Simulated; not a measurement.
# LaN: complex band structure, part 2 of 3

Wanted: the complex bands of LaN across its gap.

PBE DFT, plane waves, PAW files (the session's first sound run).

So far, gap on path (eV): step 2 (the bulk crystal and its band edges) 1.09.

## 5. Decaying states in the gap, plane (100), k-mesh 6×4×6

Level of this step: PBE DFT, plane waves, PAW files; complex bands by layer matching along the plane's normal.

The same for the (100) plane, at (0, 0), (-0.3333, 0) and (0.5, 0), to see how the decay depends on direction.

Contents of input.yaml:

```yaml
crystal:
  lattice:
    - [4.136222531, 0.0, 0.0]
    - [0.0, 5.9225931, 0.0]
    - [2.0681112655, 0.0, 3.5820737876]
  atoms:
    - { symbol: La, position: [0.3333333333, 0.00245234, 0.3333333333] }
    - { symbol: La, position: [0.6666666667, 0.50245234, 0.6666666667] }
    - { symbol: "N", position: [0.3333333333, 0.58754766, 0.3333333333] }
    - { symbol: "N", position: [0.6666666667, 0.08754766, 0.6666666667] }
kpoints:
  mp_grid: { grid: [6, 4, 6] }
scf:
  occupations: { method: fixed }
hamiltonian:
  xc: pbe
output:
  eigenvalues: true
  transmission:
    leads: [[0, 0]]
    kpoints: [[0.0, 0.0], [-0.3333, 0.0], [0.5, 0.0]]
    e_range: [-1.0, 2.09]
    de: 0.05
```

On the command line:

```
$ dft run input.yaml --threads 2 --pin off --max-ram 4096MiB --backend cpu --events-out ev --progress --plain --runs-dir out
```

Numbers of over 12 decimals in the logs are rounded to 6 here.

The program printed:

```text
[...]
Crystal: 4 atoms, lattice volume = 87.751 Å³
Basis set: ecut = 420 eV, 1663 PW (Γ)
Bands: 20, of which v1, the nominal top of the filled ones, is band 16 counted from 1 (15 counted from 0)
Symmetry: 12 space group operations
[...]
k-points: 21 of 144 (time reversal used)
[...]
SCF iter   1: F=—  HF=-13273.349078 eV  |F-HF|=—  |Δ(HF+E_count)|=         —  Δρ=2.46e-3  dr2=5.78e-3  ethr=1.77e-3  ⟨swp⟩=4.5  Hψ=1836  notcnv=0  defer=31
[...]
SCF iter   6: F=-13273.349016 eV  HF=-13273.349016 eV  |F-HF|=7.12e-8  |Δ(HF+E_count)|=   9.44e-7  Δρ=6.70e-6  dr2=5.47e-8  ethr=3.13e-10  ⟨swp⟩=8.6  Hψ=1709  notcnv=0
SCF 1 converged in 6 iterations: F = -13273.349016 eV  dr2 = 5.47e-8
[...]
transmission: 5 of 15 steps passed
transmission: 10 of 15 steps passed
transmission: 15 of 15 steps passed
SCF converged after 6 iterations
Free energy (F): -13273.349016 eV
[...]
Internal energy: -13273.349016 eV  (E = F + TS)
E sigma→0 (E₀):  -13273.349016 eV
Fermi energy:    9.574710 eV
[...]
--- Band table (eV; the first three rows and the last of 21) ---
  k-point 0: bands = [... 12 lower, 7.8623, 7.8623, 8.0514, 9.0816, 10.6684, 12.3347, 12.3347, 12.6866]
  k-point 1: bands = [... 12 lower, 7.8609, 8.1373, 8.1708, 8.9775, 11.2577, 11.8415, 12.1822, 12.5531]
  k-point 2: bands = [... 12 lower, 7.9411, 8.4685, 8.8393, 8.8586, 11.1644, 12.1591, 12.1927, 12.4429]
  k-point 20: bands = [... 12 lower, 8.2013, 8.2013, 8.7532, 8.7532, 11.5636, 11.5636, 12.9361, 12.9361]
--- Transmission ---
  basis      : 207 plane waves across, 5 finite elements along
  points     : 3, as listed
[...]
crystal 0  : La2N2, at the sites [0, 0], period 3.5821 Å: whole cells are its period
[...]
channels       : 0.000000e0 a spin
[...]
slowest decay  : 0.2325 /Å at (0.0000, 0.0000)
```

Elapsed: 43 s, on 2 threads of Arm Neoverse V2, shared host; peak memory 0.67 GiB.

Numbers from this step:

- decay constant at the filling level, zone centre: 0.2325 Å⁻¹
- decay constant at the filling level, slowest listed point: 0.2325 Å⁻¹

K parallel (0, 0); values up to 1.5 1/Å, a degenerate pair printed once or twice; energies at which all values exceed this have no row. The Im kz of the slowest decaying states by energy, zero at the highest filled level on the SCF mesh:

```csv
energy (eV),decay 1 (Å⁻¹),decay 2 (Å⁻¹),decay 3 (Å⁻¹),decay 4 (Å⁻¹)
-1.0000,0.318,0.370,0.418,0.484
-0.7500,0.0808,0.164,0.396,0.431
-0.5000,0.212,0.287,0.375,0.427
-0.2500,0.114,0.295,0.325,0.380
0.0000,0.232,0.308,0.332,0.375
0.2500,0.279,0.298,0.351,0.364
0.5000,0.242,0.343,0.345,0.363
0.7500,0.190,0.314,0.371,0.380
1.0000,0.102,0.272,0.375,0.407
1.2500,0.212,0.377,0.429,0.527
1.5000,0.0935,0.376,0.446,0.492
1.7500,0.0927,0.373,0.449,0.460
2.0000,0.0582,0.117,0.367,0.393
```

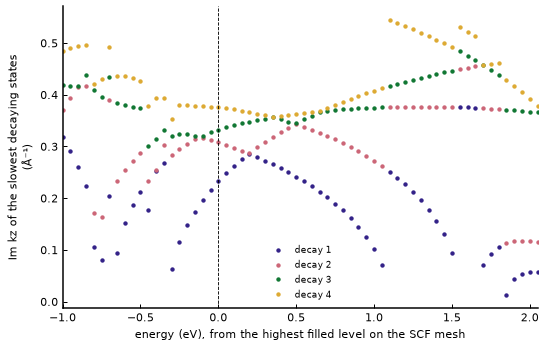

Im kz of the slowest decaying states, plotted against energy.

K parallel (0, 0). Re kz of states that move upwards against energy, zero at the highest filled level on the SCF mesh:

```csv
energy (eV),channel 1 (Å⁻¹),channel 2 (Å⁻¹),channel 3 (Å⁻¹)
-1.000,0.469,0.656,-
-0.800,0.550,-,-
-0.600,-0.296,0.637,-
-0.400,0.755,-,-
-0.200,-,-,-
0.000,-,-,-
0.200,-,-,-
0.400,-,-,-
0.600,-,-,-
0.800,-,-,-
1.000,-,-,-
1.200,0.112,-,-
1.400,0.197,-,-
1.600,-0.574,0.265,0.779
1.800,-0.433,0.338,-
2.000,-,-,-
```

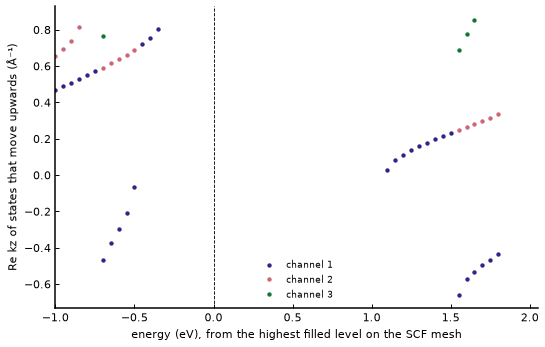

Re kz of states that move upwards, plotted against energy.

K parallel (-0.3333, 0); values up to 1.5 1/Å, a degenerate pair printed once or twice; energies at which all values exceed this have no row. The Im kz of the slowest decaying states by energy, zero at the highest filled level on the SCF mesh:

```csv
energy (eV),decay 1 (Å⁻¹),decay 2 (Å⁻¹),decay 3 (Å⁻¹),decay 4 (Å⁻¹)
-1.0000,0.165,0.201,0.232,0.509
-0.7500,0.217,0.233,0.240,0.516
-0.5000,0.231,0.286,0.433,0.567
-0.2500,0.222,0.328,0.512,0.559
0.0000,0.0253,0.124,0.349,0.541
0.2500,0.226,0.357,0.528,0.572
0.5000,0.268,0.355,0.517,0.548
0.7500,0.291,0.341,0.508,0.528
1.0000,0.300,0.308,0.500,0.509
1.2500,0.197,0.246,0.391,0.494
1.5000,0.0936,0.126,0.421,0.476
1.7500,0.425,0.449,0.487,0.519
2.0000,0.0258,0.0411,0.401,0.410
```

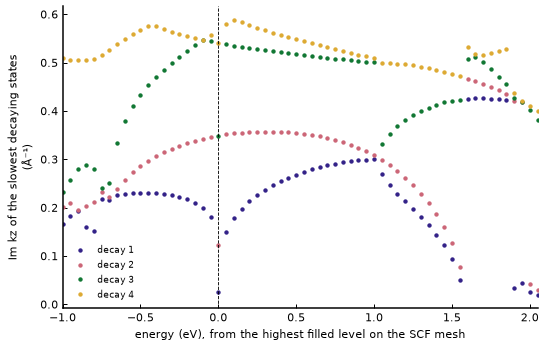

Im kz of the slowest decaying states, plotted against energy.

K parallel (-0.3333, 0). Re kz of states that move upwards against energy, zero at the highest filled level on the SCF mesh:

```csv
energy (eV),channel 1 (Å⁻¹),channel 2 (Å⁻¹),channel 3 (Å⁻¹)
-1.000,-0.724,-,-
-0.800,-0.512,0.172,-
-0.600,0.369,-,-
-0.400,0.472,-,-
-0.200,0.581,-,-
0.000,-,-,-
0.200,-,-,-
0.400,-,-,-
0.600,-,-,-
0.800,-,-,-
1.000,-,-,-
1.200,-,-,-
1.400,-,-,-
1.600,-0.815,-0.273,0.409
1.800,-0.693,-0.110,0.572
2.000,-,-,-
```

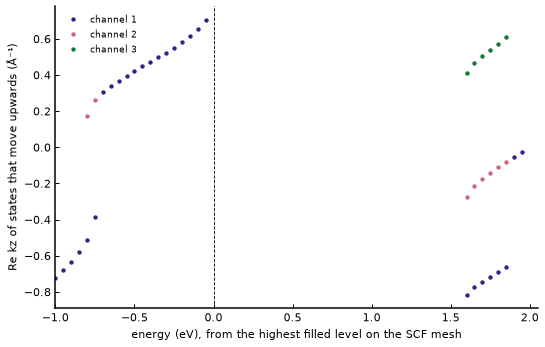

Re kz of states that move upwards, plotted against energy.

K parallel (0.5, 0); values up to 1.5 1/Å, a degenerate pair printed once or twice; energies at which all values exceed this have no row. Im kz of the slowest decaying states against energy, zero at the highest filled level on the SCF mesh:

```csv
energy (eV),decay 1 (Å⁻¹),decay 2 (Å⁻¹),decay 3 (Å⁻¹),decay 4 (Å⁻¹)
-1.0000,0.269,0.344,0.942,1.01
-0.7500,0.193,0.394,0.916,1.01
-0.5000,0.133,0.379,0.877,0.967
-0.2500,0.414,0.831,0.860,1.10
0.0000,0.338,0.435,0.778,0.802
0.2500,0.455,0.501,0.715,0.761
0.5000,0.425,0.513,0.620,0.736
0.7500,0.405,0.546,0.614,0.723
1.0000,0.377,0.561,0.600,0.717
1.2500,0.331,0.557,0.583,0.716
1.5000,0.234,0.535,0.566,0.717
1.7500,0.493,0.530,0.587,0.717
2.0000,0.0105,0.436,0.578,0.672
```

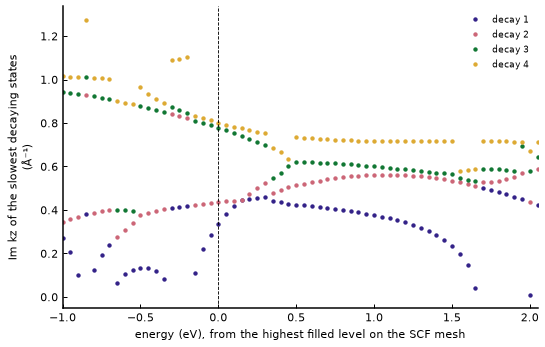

Im kz of the slowest decaying states, plotted against energy.

At the listed wavevectors the last open channel is at -0.05 eV and the next at +1.10 eV on the grid. At +0.55 eV, the grid energy nearest the filling level (the middle of the gap on the SCF mesh), the slowest state at the listed wavevectors decays with κ = 0.233 Å⁻¹, its amplitude falling by e over 4.3 Å; the first such run, plane (001), gave 0.198 Å⁻¹.

## 6. Band edges at another level

Against step 2, at the same geometry, the functional changes.

Total energies of two functionals don't compare.

This step: LDA DFT, plane waves, PAW files.

The edges again with LDA, at the same atoms.

Contents of input.yaml:

```yaml
crystal:
  lattice:
    - [4.136222531, 0.0, 0.0]
    - [-2.0681112655, 3.5820737876, 0.0]
    - [0.0, 0.0, 5.9225931]
  atoms:
    - { symbol: La, position: [0.3333333333, 0.6666666667, 0.99754766] }
    - { symbol: La, position: [0.6666666667, 0.3333333333, 0.49754766] }
    - { symbol: "N", position: [0.3333333333, 0.6666666667, 0.41245234] }
    - { symbol: "N", position: [0.6666666667, 0.3333333333, 0.91245234] }
kpoints:
  mp_grid: { grid: [6, 6, 4] }
  band_path: { path: [VBM, CBM], npoints: 30 }
scf:
  occupations: { method: fixed }
hamiltonian:
  xc: lda
output:
  eigenvalues: true
```

The program printed:

```text
[...]
Crystal: 4 atoms, lattice volume = 87.751 Å³
Basis set: ecut = 420 eV, 1663 PW (Γ)
Bands: 20, of which v1, the nominal top of the filled ones, is band 16 counted from 1 (15 counted from 0)
Symmetry: 12 space group operations
[...]
k-points: 21 of 144 (time reversal used)
[...]
SCF iter   1: F=—  HF=-12905.333845 eV  |F-HF|=—  |Δ(HF+E_count)|=         —  Δρ=9.86e-3  dr2=1.09e-1  ethr=1.77e-3  ⟨swp⟩=4.6  Hψ=1835  notcnv=0  defer=31
[...]
SCF iter   7: F=-12905.313102 eV  HF=-12905.313102 eV  |F-HF|=3.81e-9  |Δ(HF+E_count)|=   7.07e-8  Δρ=3.27e-6  dr2=1.11e-8  ethr=3.13e-10  ⟨swp⟩=8.4  Hψ=1612  notcnv=0
SCF 1 converged in 7 iterations: F = -12905.313102 eV  dr2 = 1.11e-8
[...]
NSCF: frozen V_eff on 28 k-points
[...]
SCF converged after 7 iterations
Free energy (F): -12905.313102 eV
[...]
Internal energy: -12905.313102 eV  (E = F + TS)
E sigma→0 (E₀):  -12905.313102 eV
Fermi energy:    9.217652 eV
[...]
--- Band table (eV; the first three rows and the last of 21) ---
  k-point 0: bands = [... 12 lower, 7.5206, 7.5206, 7.7040, 8.7247, 10.1958, 11.9227, 11.9227, 12.2563]
  k-point 1: bands = [... 12 lower, 7.2954, 7.3817, 7.3817, 8.0878, 10.7080, 11.9843, 12.1424, 12.1424]
  k-point 2: bands = [... 12 lower, 7.1141, 7.1141, 7.2629, 7.2629, 11.4113, 11.4113, 12.4474, 12.4474]
  k-point 20: bands = [... 12 lower, 7.8517, 7.8517, 8.3973, 8.3973, 11.1397, 11.1397, 12.5276, 12.5276]
```

Elapsed: 5.9 s, on 2 threads; peak memory 0.3 GiB; 11 s of CPU time.

This step gave:

* free energy: -12905.3131 eV
* Fermi energy: 9.218 eV
* gap on the k-mesh: 0.9782 eV
* gap on path: 0.9782 eV, by band count; negative where bands overlap
* direct gap on path: 1.471 eV

Electronic bands along the path, in eV, zero at the Fermi level (highest filled level under fixed occupations); v1 is the highest filled band, c1 the lowest empty one:

```csv
point,v4,v3,v2,v1,c1,c2,c3,c4
VBM,-1.44,-1.10,-1.10,0.00,1.51,2.17,2.92,2.92
CBM,-1.70,-1.70,-1.51,-0.49,0.98,2.71,2.71,3.04
```

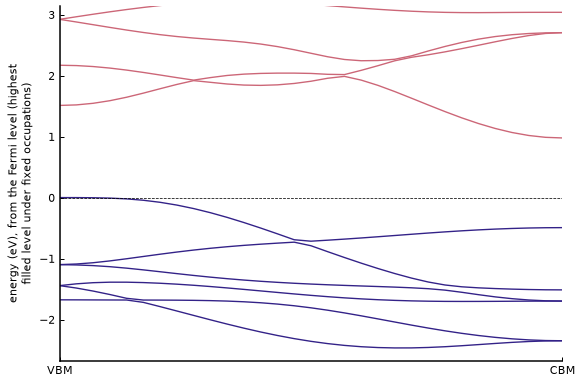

Electronic bands along the path; lines of filled and empty bands in two colours.

The searched edges give 0.978 eV, as on the mesh.

Between step 2 and this run (LDA) the value for the gap on path moves from 1.09 eV to 0.978 eV.

## 7. Complex bands at another level

This step: LDA DFT, plane waves, PAW files; complex bands by layer matching along the plane's normal.

The complex bands at that level, over its own gap, at (0, 0) and (-0.3333, 0.3333).

Contents of input.yaml:

```yaml
crystal:
  lattice:
    - [4.136222531, 0.0, 0.0]
    - [2.0681112655, 3.5820737876, 0.0]
    - [0.0, 0.0, 5.9225931]
  atoms:
    - { symbol: La, position: [0.3333333333, 0.3333333333, 0.99754766] }
    - { symbol: La, position: [0.6666666667, 0.6666666667, 0.49754766] }
    - { symbol: "N", position: [0.3333333333, 0.3333333333, 0.41245234] }
    - { symbol: "N", position: [0.6666666667, 0.6666666667, 0.91245234] }
kpoints:
  mp_grid: { grid: [6, 6, 4] }
scf:
  occupations: { method: fixed }
hamiltonian:
  xc: lda
output:
  eigenvalues: true
  transmission:
    leads: [[0, 0]]
    kpoints: [[0.0, 0.0], [-0.3333, 0.3333]]
    e_range: [-1.0, 1.98]
    de: 0.07
```

The program printed:

```text
[...]
Crystal: 4 atoms, lattice volume = 87.751 Å³
Basis set: ecut = 420 eV, 1663 PW (Γ)
Bands: 20, of which v1, the nominal top of the filled ones, is band 16 counted from 1 (15 counted from 0)
Symmetry: 12 space group operations
[...]
k-points: 21 of 144 (time reversal used)
[...]
SCF iter   1: F=—  HF=-12905.333868 eV  |F-HF|=—  |Δ(HF+E_count)|=         —  Δρ=9.86e-3  dr2=1.09e-1  ethr=1.77e-3  ⟨swp⟩=4.6  Hψ=1850  notcnv=0  defer=28
[...]
SCF iter   7: F=-12905.313102 eV  HF=-12905.313102 eV  |F-HF|=3.76e-9  |Δ(HF+E_count)|=   7.29e-8  Δρ=3.25e-6  dr2=1.10e-8  ethr=3.13e-10  ⟨swp⟩=8.2  Hψ=1603  notcnv=0
SCF 1 converged in 7 iterations: F = -12905.313102 eV  dr2 = 1.10e-8
[...]
transmission: 8 of 16 steps passed
transmission: 16 of 16 steps passed
SCF converged after 7 iterations
Free energy (F): -12905.313102 eV
[...]
Internal energy: -12905.313102 eV  (E = F + TS)
E sigma→0 (E₀):  -12905.313102 eV
Fermi energy:    9.217652 eV
[...]
--- Band table (eV; the first three rows and the last of 21) ---
  k-point 0: bands = [... 12 lower, 7.5206, 7.5206, 7.7040, 8.7247, 10.1958, 11.9227, 11.9227, 12.2563]
  k-point 1: bands = [... 12 lower, 7.2954, 7.3817, 7.3817, 8.0878, 10.7080, 11.9843, 12.1424, 12.1424]
  k-point 2: bands = [... 12 lower, 7.1141, 7.1141, 7.2629, 7.2629, 11.4113, 11.4113, 12.4474, 12.4474]
  k-point 20: bands = [... 12 lower, 7.8517, 7.8517, 8.3973, 8.3973, 11.1397, 11.1397, 12.5276, 12.5276]
--- Transmission ---
  basis      : 121 plane waves across, 8 finite elements along
  points     : 2, as listed
[...]
crystal 0  : N2La2, at the sites [0, 0], period 5.9226 Å: whole cells are its period
[...]
channels       : 0.000000e0 a spin
[...]
slowest decay  : 0.1853 /Å at (0.0000, 0.0000)
```

The job ended after 6.8 s (2 threads; peak memory 0.43 GiB; 13 s of CPU time).

Numbers from this step:

```
level to which the leads are filled                       : 0.4891 eV from the Fermi level
decay constant at the filling level, zone centre          : 0.1853 Å⁻¹
decay constant at the filling level, slowest listed point : 0.1853 Å⁻¹
```

K parallel (0, 0); values up to 1.5 1/Å, a degenerate pair printed once or twice; energies at which all values exceed this have no row. Im kz of the slowest decaying states against energy, zero at the highest filled level on the SCF mesh:

```csv
energy (eV),decay 1 (Å⁻¹),decay 2 (Å⁻¹),decay 3 (Å⁻¹),decay 4 (Å⁻¹)
-1.000,0.190,0.452,0.657,1.01
-0.510,0.222,0.525,0.639,0.936
-0.020,0.189,0.221,0.563,0.611
0.470,0.185,0.250,0.574,0.581
1.030,0.290,0.520,0.582,0.643
1.520,0.310,0.458,0.530,0.570
```

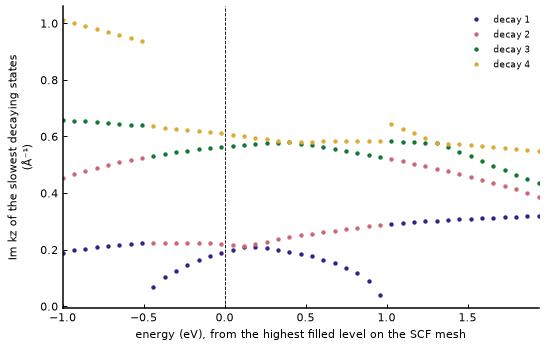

Im kz of the slowest decaying states, plotted against energy.

K parallel (0, 0). Re kz of states that move upwards, channel 1 against energy, zero at the highest filled level on the SCF mesh:

```csv
energy (eV),"Re kz of states that move upwards, channel 1 (Å⁻¹)"
-1.00,-0.230
-0.79,-0.169
-0.58,-0.0877
-0.30,-
-0.09,-
-0.02,-
0.12,-
0.33,-
0.61,-
0.82,-
1.03,0.0713
1.24,0.173
1.52,0.276
1.73,0.352
1.94,0.431
```

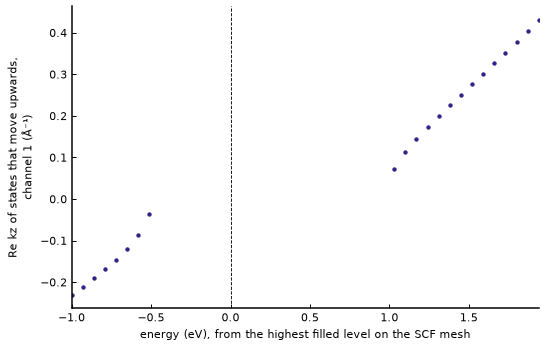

Re kz of states that move upwards, channel 1, plotted against energy.

[end of part 2 of 3]

[Logs are printed without paths, hosts, clocks, repeated set-up lines and the standing remarks that a program may print on its own settings, such as how far it seeks lower states.]

[Hosts, paths, dates, database ids (printed as entryN), source tags and the programs' standing remarks are cut or masked in the printed files.]
